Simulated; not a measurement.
# SiH₃Br (singlet): PBE0, B3LYP, r2SCAN0 over a scan of the distance Br1–H2 along a hydrogen transfer, cc-pVDZ

How well do these functionals follow the top wave-function level for SiH₃Br (singlet) over a scan of the distance Br1–H2 along a hydrogen transfer?

The runs use an electronic-structure code, Gaussian basis; cc-pVDZ, all electrons in the functionals.

Plan: PBE0, B3LYP, r2SCAN0, at 1.321 Å; 1.421 Å; 1.529 Å; 1.638 Å; 1.747 Å; 1.856 Å; 1.964 Å; 2.073 Å; 2.182 Å.

6 further runs of the same task are left out: 6 that didn't finish.

### 1 The system

The geometry derives from fragments relaxed apart (PBE0/def2-TZVP) and kept rigid, so it is no stationary point. A hydrogen atom is moved between rigid fragments. No spin-orbit coupling is included. The filled d shell of Br may be among the frozen orbitals whatever the setting's name suggests; the logs give the count.

5 atoms, charge 0, spin multiplicity 1.

Atoms are counted from 1 here; the program's logs count them from 0.

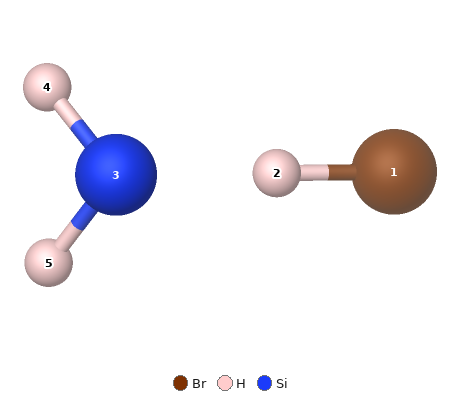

The geometry (bromine brown, hydrogen pink, silicon blue); atoms are numbered from 1 in the order of the file.

No dispersion term is added. B3LYP takes the VWN-RPA correlation.

The geometry shown and the zero of energy belong to the point 1.529 Å. The yardstick, RCCSDT(Q), and other wave-function levels (R restricted, U unrestricted, valence and pair active spaces) come from earlier runs.

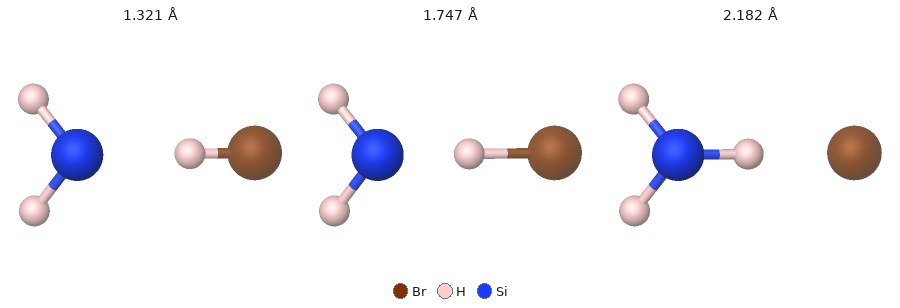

Three points of the scan; sticks are drawn by distance.

### 2 PBE0, 1.321 Å

Contents of in.yaml:

```yaml
crystal:
  periodic: [false, false, false]
  atoms:
    - {symbol: Br, position_ang: [-1.005220, 0.015876, 0.000000]}
    - {symbol: H, position_ang: [0.315780, 0.015876, 0.000000]}
    - {symbol: Si, position_ang: [2.616780, 0.015876, 0.000000]}
    - {symbol: H, position_ang: [3.228961, -0.858408, 1.090012]}
    - {symbol: H, position_ang: [3.228961, -0.858408, -1.090012]}
basis:
  gaussian: {orbitals: cc-pVDZ}
magnetization: {spin_polarized: true, initial_magnetization: 0}
hamiltonian: {xc: {name: PBE0}}
output: {orbitals: {seedname: orbitals}}
```

The run is started by

```
$ dft run in.yaml --threads 1 --pin off --events-out ev --progress --plain --max-ram 2393MiB
```

What it wrote (excerpt; [...] marks lines left out):

```text
Functional definition: PBE0
  name "PBE0"
  cite "Adamo & Barone, J. Chem. Phys. 110, 6158 (1999) doi:10.1063/1.478522"
  cite "Perdew, Burke & Ernzerhof, Phys. Rev. Lett. 77, 3865 (1996) doi:10.1103/PhysRevLett.77.3865"
  parent pbe
[...]
630 factors; integrals over basis functions are off by at most 1.2e-3 eV
[...]
mean field -77957.88562139 eV, -2864.8994548332 hartree, gradient 2.0e-6 eV, S^2 0.000000; 1 other end points of the search recorded, 0 dependent functions left out
reference -77957.88564479 eV, -2864.8994556932 hartree; 26, 26 occupied and 34, 34 virtual orbitals, 630 factors
Total energy: -77957.88564479 eV, -2864.8994556932 hartree
```

It took 3.7 s on 1 thread of AMD EPYC 7R43, shared host.

From the report: ⟨S²⟩ of the determinant 0.000 (pure singlet: 0.00).

### 3 PBE0, 1.421 Å

Contents of in.yaml:

```yaml
crystal:
  periodic: [false, false, false]
  atoms:
    - {symbol: Br, position_ang: [-1.006124, 0.015876, 0.000000]}
    - {symbol: H, position_ang: [0.414476, 0.015876, 0.000000]}
    - {symbol: Si, position_ang: [2.615876, 0.015876, 0.000000]}
    - {symbol: H, position_ang: [3.228056, -0.858408, 1.090012]}
    - {symbol: H, position_ang: [3.228056, -0.858408, -1.090012]}
basis:
  gaussian: {orbitals: cc-pVDZ}
magnetization: {spin_polarized: true, initial_magnetization: 0}
hamiltonian: {xc: {name: PBE0}}
output: {forces: true, orbitals: {seedname: orbitals}}
```

The command is unchanged.

What it wrote (excerpt; [...] marks lines left out):

```text
Functional definition: PBE0
  name "PBE0"
  cite "Adamo & Barone, J. Chem. Phys. 110, 6158 (1999) doi:10.1063/1.478522"
  cite "Perdew, Burke & Ernzerhof, Phys. Rev. Lett. 77, 3865 (1996) doi:10.1103/PhysRevLett.77.3865"
  parent pbe
[...]
632 factors; integrals over basis functions are off by at most 1.3e-3 eV
[...]
Atom 1 at     0.414476     0.015876     0.000000 Å, force     0.957459     0.316482     0.000000 eV/Å
Atom 2 at     2.615876     0.015876     0.000000 Å, force     0.025064    -0.207323     0.000000 eV/Å
Atom 3 at     3.228056    -0.858408     1.090012 Å, force     0.067627     0.021619     0.165607 eV/Å
Atom 4 at     3.228056    -0.858408    -1.090012 Å, force     0.067627     0.021619    -0.165607 eV/Å
Dipole moment:     0.419055    -0.004021     0.000000 e Å
```

Wall time 4.1 s (1 thread of AMD EPYC 7R43, shared host).

From the report: ⟨S²⟩ of the determinant 0.000 (pure singlet: 0.00).

Orbitals, density, ELF and potential are computed afterwards from the orbital file.

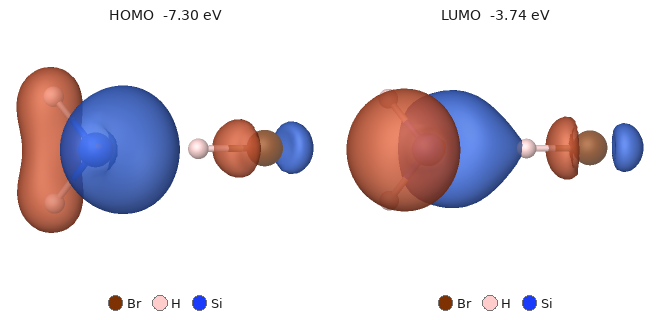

Frontier orbitals at PBE0/cc-pVDZ (alpha spin); each surface holds 70 % of the orbital's density, blue and red mark the sign.

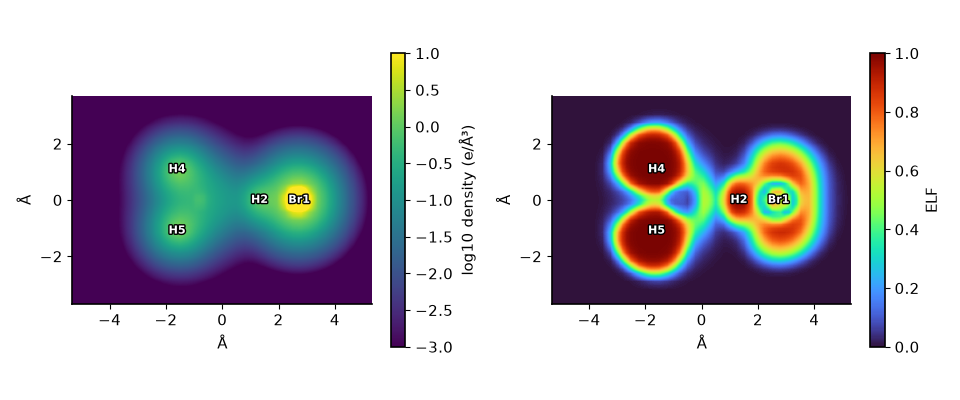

Density (left) and ELF (right) in a plane through or near 4 of the atoms.

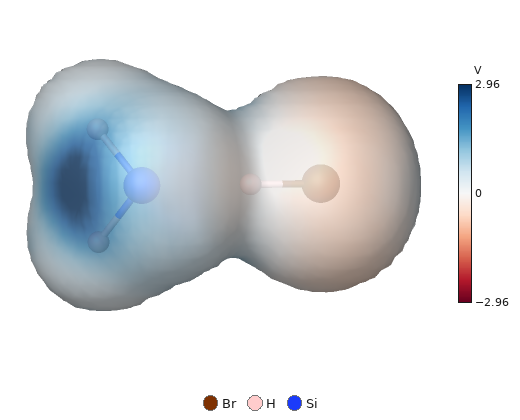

The potential that a unit positive charge feels on the 0.002 e/bohr³ surface, from -0.61 V near Br1 to 2.96 V near Si3.

### 4 PBE0, 1.529 Å

Contents of in.yaml:

```yaml
crystal:
  periodic: [false, false, false]
  atoms:
    - {symbol: Br, position_ang: [-1.007108, 0.015876, 0.000000]}
    - {symbol: H, position_ang: [0.521892, 0.015876, 0.000000]}
    - {symbol: Si, position_ang: [2.614892, 0.015876, 0.000000]}
    - {symbol: H, position_ang: [3.227072, -0.858408, 1.090012]}
    - {symbol: H, position_ang: [3.227072, -0.858408, -1.090012]}
basis:
  gaussian: {orbitals: cc-pVDZ}
magnetization: {spin_polarized: true, initial_magnetization: 0}
hamiltonian: {xc: {name: PBE0}}
output: {forces: true, orbitals: {seedname: orbitals}}
```

Same command.

What it wrote (excerpt; [...] marks lines left out):

```text
Functional definition: PBE0
  name "PBE0"
  cite "Adamo & Barone, J. Chem. Phys. 110, 6158 (1999) doi:10.1063/1.478522"
  cite "Perdew, Burke & Ernzerhof, Phys. Rev. Lett. 77, 3865 (1996) doi:10.1103/PhysRevLett.77.3865"
  parent pbe
[...]
630 factors; integrals over basis functions are off by at most 1.5e-3 eV
[...]
Atom 1 at     0.521892     0.015876     0.000000 Å, force    -0.769940     0.392499    -0.000000 eV/Å
Atom 2 at     2.614892     0.015876     0.000000 Å, force    -0.104915    -0.389666     0.000000 eV/Å
Atom 3 at     3.227072    -0.858408     1.090012 Å, force     0.052560     0.084944     0.171585 eV/Å
Atom 4 at     3.227072    -0.858408    -1.090012 Å, force     0.052560     0.084944    -0.171585 eV/Å
Dipole moment:     0.513702     0.008483    -0.000000 e Å
```

It took 3.9 s on 1 thread of AMD EPYC 7R43, shared host.

From the report: ⟨S²⟩ of the determinant 0.000 (pure singlet: 0.00).

### 5 PBE0, 1.638 Å

Contents of in.yaml:

```yaml
crystal:
  periodic: [false, false, false]
  atoms:
    - {symbol: Br, position_ang: [-1.008098, 0.015876, 0.000000]}
    - {symbol: H, position_ang: [0.629902, 0.015876, 0.000000]}
    - {symbol: Si, position_ang: [2.613902, 0.015876, 0.000000]}
    - {symbol: H, position_ang: [3.226083, -0.858408, 1.090012]}
    - {symbol: H, position_ang: [3.226082, -0.858408, -1.090012]}
basis:
  gaussian: {orbitals: cc-pVDZ}
magnetization: {spin_polarized: true, initial_magnetization: 0}
hamiltonian: {xc: {name: PBE0}}
output: {forces: true, orbitals: {seedname: orbitals}}
```

Same command.

What it wrote (excerpt; [...] marks lines left out):

```text
Functional definition: PBE0
  name "PBE0"
  cite "Adamo & Barone, J. Chem. Phys. 110, 6158 (1999) doi:10.1063/1.478522"
  cite "Perdew, Burke & Ernzerhof, Phys. Rev. Lett. 77, 3865 (1996) doi:10.1103/PhysRevLett.77.3865"
  parent pbe
[...]
630 factors; integrals over basis functions are off by at most 1.8e-3 eV
[...]
Atom 1 at     0.629902     0.015876     0.000000 Å, force    -1.395008     0.469758    -0.000000 eV/Å
Atom 2 at     2.613902     0.015876     0.000000 Å, force    -0.249683    -0.633667     0.000000 eV/Å
Atom 3 at     3.226083    -0.858408     1.090012 Å, force     0.019520     0.176132     0.186991 eV/Å
Atom 4 at     3.226082    -0.858408    -1.090012 Å, force     0.019520     0.176132    -0.186991 eV/Å
Dipole moment:     0.623399     0.025240     0.000000 e Å
```

Wall time 8 s (1 thread of AMD EPYC 7R43, shared host).

From the report: ⟨S²⟩ of the determinant 0.038 (pure singlet: 0.00).

From 1.529 Å: +12.2 kJ/mol.

### 6 PBE0, 1.747 Å

Contents of in.yaml:

```yaml
crystal:
  periodic: [false, false, false]
  atoms:
    - {symbol: Br, position_ang: [-1.009087, 0.015876, 0.000000]}
    - {symbol: H, position_ang: [0.737913, 0.015876, 0.000000]}
    - {symbol: Si, position_ang: [2.612913, 0.015876, 0.000000]}
    - {symbol: H, position_ang: [3.225093, -0.858408, 1.090012]}
    - {symbol: H, position_ang: [3.225093, -0.858408, -1.090012]}
basis:
  gaussian: {orbitals: cc-pVDZ}
magnetization: {spin_polarized: true, initial_magnetization: 0}
hamiltonian: {xc: {name: PBE0}}
output: {orbitals: {seedname: orbitals}}
```

The command is unchanged.

What it wrote (excerpt; [...] marks lines left out):

```text
Functional definition: PBE0
  name "PBE0"
  cite "Adamo & Barone, J. Chem. Phys. 110, 6158 (1999) doi:10.1063/1.478522"
  cite "Perdew, Burke & Ernzerhof, Phys. Rev. Lett. 77, 3865 (1996) doi:10.1103/PhysRevLett.77.3865"
  parent pbe
[...]
633 factors; integrals over basis functions are off by at most 1.4e-3 eV
[...]
mean field -77957.84272298 eV, -2864.8978783458 hartree, gradient 2.3e-5 eV, S^2 0.194486; 3 other end points of the search recorded, 0 dependent functions left out
reference -77957.84274608 eV, -2864.8978791948 hartree; 26, 26 occupied and 34, 34 virtual orbitals, 633 factors
Total energy: -77957.84274608 eV, -2864.8978791948 hartree
```

It took 4.3 s on 1 thread of AMD EPYC 7R43, shared host.

From the report: ⟨S²⟩ of the determinant 0.194 (pure singlet: 0.00).

From 1.529 Å: +26.6 kJ/mol.

### 7 PBE0, 1.856 Å

Contents of in.yaml:

```yaml
crystal:
  periodic: [false, false, false]
  atoms:
    - {symbol: Br, position_ang: [-1.010077, 0.015876, 0.000000]}
    - {symbol: H, position_ang: [0.845923, 0.015876, 0.000000]}
    - {symbol: Si, position_ang: [2.611923, 0.015876, 0.000000]}
    - {symbol: H, position_ang: [3.224103, -0.858408, 1.090012]}
    - {symbol: H, position_ang: [3.224103, -0.858408, -1.090012]}
basis:
  gaussian: {orbitals: cc-pVDZ}
magnetization: {spin_polarized: true, initial_magnetization: 0}
hamiltonian: {xc: {name: PBE0}}
output: {orbitals: {seedname: orbitals}}
```

Same command.

What it wrote (excerpt; [...] marks lines left out):

```text
Functional definition: PBE0
  name "PBE0"
  cite "Adamo & Barone, J. Chem. Phys. 110, 6158 (1999) doi:10.1063/1.478522"
  cite "Perdew, Burke & Ernzerhof, Phys. Rev. Lett. 77, 3865 (1996) doi:10.1103/PhysRevLett.77.3865"
  parent pbe
[...]
631 factors; integrals over basis functions are off by at most 1.4e-3 eV
[...]
mean field -77957.73543755 eV, -2864.8939356791 hartree, gradient 1.9e-5 eV, S^2 0.390027; 6 other end points of the search recorded, 0 dependent functions left out
reference -77957.73546058 eV, -2864.8939365252 hartree; 26, 26 occupied and 34, 34 virtual orbitals, 631 factors
Total energy: -77957.73546058 eV, -2864.8939365252 hartree
```

Run time: 7 s. Hardware: 1 thread of AMD EPYC 7R43, shared host.

From the report: ⟨S²⟩ of the determinant 0.390 (pure singlet: 0.00).

From 1.529 Å: +37.0 kJ/mol.

### 8 PBE0, 1.964 Å

Contents of in.yaml:

```yaml
crystal:
  periodic: [false, false, false]
  atoms:
    - {symbol: Br, position_ang: [-1.011058, 0.015876, 0.000000]}
    - {symbol: H, position_ang: [0.952942, 0.015876, 0.000000]}
    - {symbol: Si, position_ang: [2.610942, 0.015876, 0.000000]}
    - {symbol: H, position_ang: [3.223123, -0.858408, 1.090012]}
    - {symbol: H, position_ang: [3.223123, -0.858408, -1.090012]}
basis:
  gaussian: {orbitals: cc-pVDZ}
magnetization: {spin_polarized: true, initial_magnetization: 0}
hamiltonian: {xc: {name: PBE0}}
output: {forces: true, orbitals: {seedname: orbitals}}
```

Launched as before.

What it wrote:

```text
Functional definition: PBE0
  name "PBE0"
  cite "Adamo & Barone, J. Chem. Phys. 110, 6158 (1999) doi:10.1063/1.478522"
  cite "Perdew, Burke & Ernzerhof, Phys. Rev. Lett. 77, 3865 (1996) doi:10.1103/PhysRevLett.77.3865"
  parent pbe
  parameter a = 0.25
  parameter kappa = 0.804
  parameter beta = 0.06672455060314922
  exchange = (1 - a)*pbe_x(kappa = kappa, mu = beta*pi^2/3) + a*exact_x
  correlation = pbe_c(beta = beta)
629 factors; integrals over basis functions are off by at most 1.2e-3 eV
mean field evaluation 1: about -77955.6375 eV, gradient 1.3e1 eV
mean field evaluation 2: about -77931.2675 eV, gradient 4.5e1 eV
mean field evaluation 4: about -77957.4262 eV, gradient 2.8e0 eV
mean field evaluation 8: about -77957.5355 eV, gradient 1.7e-1 eV
mean field evaluation 16: about -77957.5359 eV, gradient 2.8e-4 eV
mean field evaluation 32: about -77957.6815 eV, gradient 1.8e-5 eV
mean field evaluation 64: about -77957.6810 eV, gradient 1.1e-1 eV
mean field -77957.68146989 eV, -2864.8919524042 hartree, gradient 2.6e-5 eV, S^2 0.553852; 7 other end points of the search recorded, 0 dependent functions left out
the calculation of the forces begins
reference -77957.68149294 eV, -2864.8919532511 hartree; 26, 26 occupied and 34, 34 virtual orbitals, 629 factors
Total energy: -77957.68149294 eV, -2864.8919532511 hartree
Atom 0 at    -1.011058     0.015876     0.000000 Å, force     0.946596    -0.146517    -0.000000 eV/Å
Atom 1 at     0.952942     0.015876     0.000000 Å, force    -0.378924     0.473237    -0.000000 eV/Å
Atom 2 at     2.610942     0.015876     0.000000 Å, force    -0.114025    -1.389412     0.000000 eV/Å
Atom 3 at     3.223123    -0.858408     1.090012 Å, force    -0.226823     0.531346     0.286344 eV/Å
Atom 4 at     3.223123    -0.858408    -1.090012 Å, force    -0.226823     0.531346    -0.286344 eV/Å
Dipole moment:     0.744203     0.078598     0.000000 e Å
```

Wall time 8.5 s (1 thread of AMD EPYC 7R43, shared host).

From the report: ⟨S²⟩ of the determinant 0.554 (pure singlet: 0.00). The determinant is far from a pure spin state, so its energy mixes those of several spin states (harmless only where they are near-degenerate, as at dissociation).

From 1.529 Å: +42.2 kJ/mol.

The fields below are evaluated on a grid from the run's orbitals.

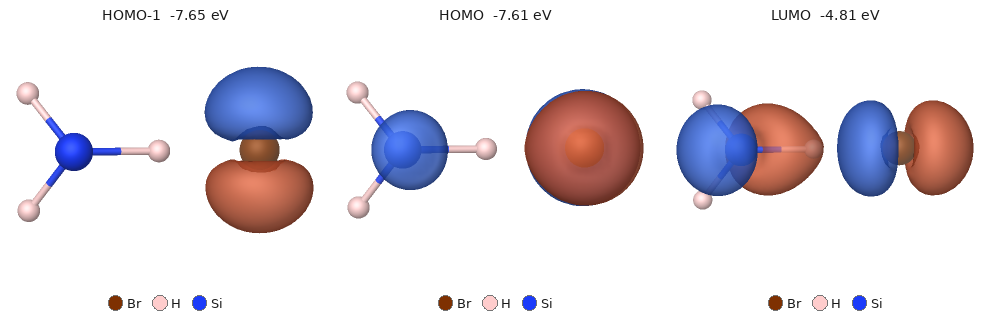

Frontier orbitals at PBE0/cc-pVDZ (alpha spin); each surface holds 70 % of the orbital's density, blue and red mark the sign.

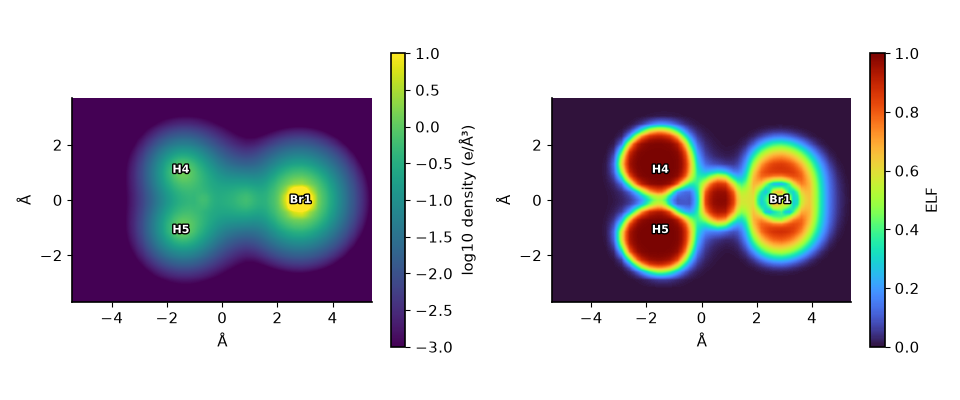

Density (left) and ELF (right) in a plane through or near 3 of the atoms.

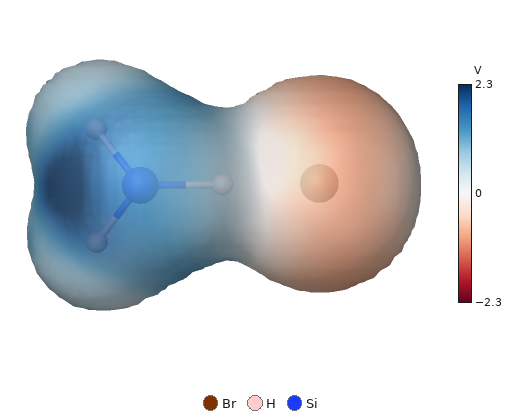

Electrostatic potential on the surface of density 0.002 e/bohr³; red is low, blue high. It runs from -0.93 V near Br1 to 2.30 V near Si3.

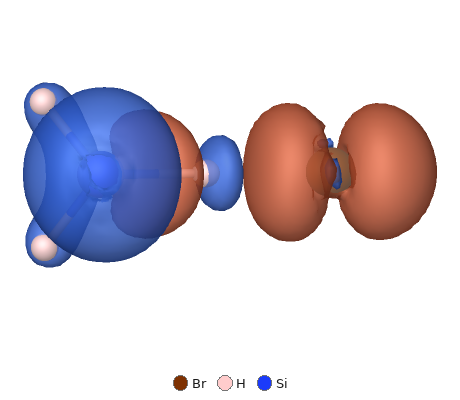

Spin density at ±0.02 e/Å³ (alpha excess blue, beta excess red).

### 9 PBE0, 2.073 Å

Contents of in.yaml:

```yaml
crystal:
  periodic: [false, false, false]
  atoms:
    - {symbol: Br, position_ang: [-1.012047, 0.015876, 0.000000]}
    - {symbol: H, position_ang: [1.060953, 0.015876, 0.000000]}
    - {symbol: Si, position_ang: [2.609953, 0.015876, 0.000000]}
    - {symbol: H, position_ang: [3.222133, -0.858408, 1.090012]}
    - {symbol: H, position_ang: [3.222133, -0.858408, -1.090012]}
basis:
  gaussian: {orbitals: cc-pVDZ}
magnetization: {spin_polarized: true, initial_magnetization: 0}
hamiltonian: {xc: {name: PBE0}}
output: {orbitals: {seedname: orbitals}}
```

The command is unchanged.

What it wrote (excerpt; [...] marks lines left out):

```text
Functional definition: PBE0
  name "PBE0"
  cite "Adamo & Barone, J. Chem. Phys. 110, 6158 (1999) doi:10.1063/1.478522"
  cite "Perdew, Burke & Ernzerhof, Phys. Rev. Lett. 77, 3865 (1996) doi:10.1103/PhysRevLett.77.3865"
  parent pbe
[...]
627 factors; integrals over basis functions are off by at most 1.7e-3 eV
[...]
mean field -77957.62726556 eV, -2864.8899604316 hartree, gradient 1.8e-5 eV, S^2 0.664972; 7 other end points of the search recorded, 0 dependent functions left out
reference -77957.62728870 eV, -2864.8899612821 hartree; 26, 26 occupied and 34, 34 virtual orbitals, 627 factors
Total energy: -77957.62728870 eV, -2864.8899612821 hartree
```

Wall time 11 s (1 thread of AMD EPYC 7R43, shared host).

From the report: ⟨S²⟩ of the determinant 0.665 (pure singlet: 0.00). The determinant is far from a pure spin state, so its energy mixes those of several spin states (harmless only where they are near-degenerate, as at dissociation).

From 1.529 Å: +47.4 kJ/mol.

### 10 PBE0, 2.182 Å

Contents of in.yaml:

```yaml
crystal:
  periodic: [false, false, false]
  atoms:
    - {symbol: Br, position_ang: [-1.013037, 0.015876, 0.000000]}
    - {symbol: H, position_ang: [1.168963, 0.015876, 0.000000]}
    - {symbol: Si, position_ang: [2.608963, 0.015876, 0.000000]}
    - {symbol: H, position_ang: [3.221143, -0.858408, 1.090012]}
    - {symbol: H, position_ang: [3.221143, -0.858408, -1.090012]}
basis:
  gaussian: {orbitals: cc-pVDZ}
magnetization: {spin_polarized: true, initial_magnetization: 0}
hamiltonian: {xc: {name: PBE0}}
output: {orbitals: {seedname: orbitals}}
```

Launched as before.

What it wrote (excerpt; [...] marks lines left out):

```text
Functional definition: PBE0
  name "PBE0"
  cite "Adamo & Barone, J. Chem. Phys. 110, 6158 (1999) doi:10.1063/1.478522"
  cite "Perdew, Burke & Ernzerhof, Phys. Rev. Lett. 77, 3865 (1996) doi:10.1103/PhysRevLett.77.3865"
  parent pbe
[...]
627 factors; integrals over basis functions are off by at most 1.3e-3 eV
[...]
mean field -77957.47876367 eV, -2864.8845030878 hartree, gradient 2.2e-5 eV, S^2 0.734295; 6 other end points of the search recorded, 0 dependent functions left out
reference -77957.47878691 eV, -2864.8845039420 hartree; 26, 26 occupied and 34, 34 virtual orbitals, 627 factors
Total energy: -77957.47878691 eV, -2864.8845039420 hartree
```

It took 7.5 s on 1 thread of AMD EPYC 7R43, shared host.

From the report: ⟨S²⟩ of the determinant 0.734 (pure singlet: 0.00). The determinant is far from a pure spin state, so its energy mixes those of several spin states (harmless only where they are near-degenerate, as at dissociation).

From 1.529 Å: +61.7 kJ/mol.

### 11 B3LYP, 1.321 Å

Contents of in.yaml:

```yaml
crystal:
  periodic: [false, false, false]
  atoms:
    - {symbol: Br, position_ang: [-1.005220, 0.015876, 0.000000]}
    - {symbol: H, position_ang: [0.315780, 0.015876, 0.000000]}
    - {symbol: Si, position_ang: [2.616780, 0.015876, 0.000000]}
    - {symbol: H, position_ang: [3.228961, -0.858408, 1.090012]}
    - {symbol: H, position_ang: [3.228961, -0.858408, -1.090012]}
basis:
  gaussian: {orbitals: cc-pVDZ}
magnetization: {spin_polarized: true, initial_magnetization: 0}
hamiltonian: {xc: {name: B3LYP}}
```

Same command.

What it wrote (excerpt; [...] marks lines left out):

```text
Functional definition: B3LYP
  name "B3LYP"
  cite "Stephens, Devlin, Chabalowski & Frisch, J. Phys. Chem. 98, 11623 (1994) doi:10.1021/j100096a001"
  cite "Becke, Phys. Rev. A 38, 3098 (1988) doi:10.1103/PhysRevA.38.3098"
  cite "Lee, Yang & Parr, Phys. Rev. B 37, 785 (1988) doi:10.1103/PhysRevB.37.785"
  cite "Vosko, Wilk & Nusair, Can. J. Phys. 58, 1200 (1980) doi:10.1139/p80-159"
[...]
630 factors; integrals over basis functions are off by at most 1.2e-3 eV
[...]
mean field -77970.93183899 eV, -2865.3788944872 hartree, gradient 2.7e-6 eV, S^2 0.000000; 1 other end points of the search recorded, 0 dependent functions left out
reference -77970.93206797 eV, -2865.3789029021 hartree; 26, 26 occupied and 34, 34 virtual orbitals, 630 factors
Total energy: -77970.93206797 eV, -2865.3789029021 hartree
```

Wall time 2.9 s (1 thread of AMD EPYC 7R43, shared host).

From the report: ⟨S²⟩ of the determinant 0.000 (pure singlet: 0.00).

[end of part 1 of 3]
